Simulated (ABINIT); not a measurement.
# Soft modes of Na

Na, cubic, space group Pm3̄m (No. 221); a = 3.315 Å. The phonons were computed with LDA in ABINIT from force constants that density-functional perturbation theory gave on 4 × 4 × 4 wavevectors (a plane-wave cutoff of 1034 eV and 12 × 12 × 12 k-points), at the computed lattice constants.

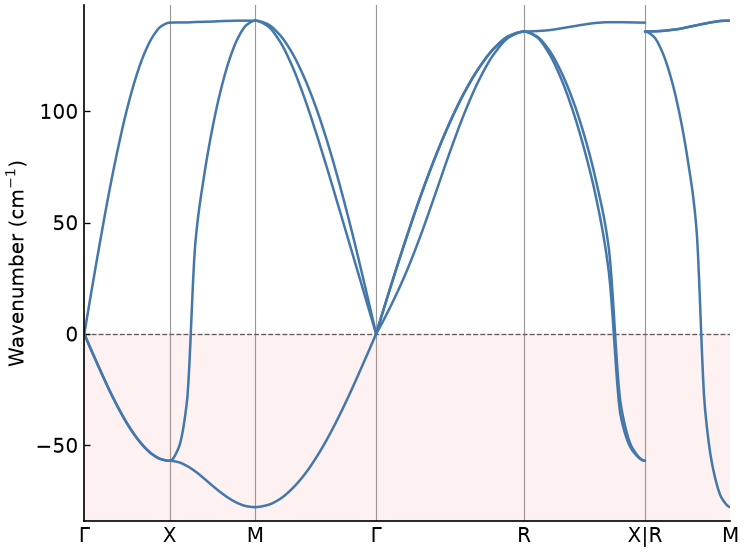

Imaginary frequencies are drawn below zero, as usual. Two branches dip below zero; the softest mode has 77.8i cm⁻¹, at M. In the harmonic approximation the energy therefore falls when the atoms are displaced along that mode, so this structure of Na isn't a minimum of the energy with LDA. Whether the structure survives at higher temperature isn't settled by this: that takes anharmonic calculations.

Na normally takes another structure (Im3̄m).

The underlying crystal structure is not the ambient form of Na, or its cell was measured under non-ambient conditions.

Measured cost of this study's runs, whether or not they are used above (ABINIT, LDA, Na, 1 atom, k-mesh 12×12×12, cutoff 38 Ha), on shared hosts:

| run | q-mesh | hardware | wall time |
| --- | --- | --- | --- |
| single point | – | 4 MPI ranks of Intel Xeon at 2.70GHz | 26 s |
| phonons by linear response | 4×4×4 | 4 MPI ranks of Intel Xeon at 2.70GHz | 53 min |
| phonon dispersion | 4×4×4 | 1 thread of Intel Xeon at 2.70GHz | 0.7 s |

Each time is that of one step. Some steps read the files of earlier runs, which need not all be listed here.
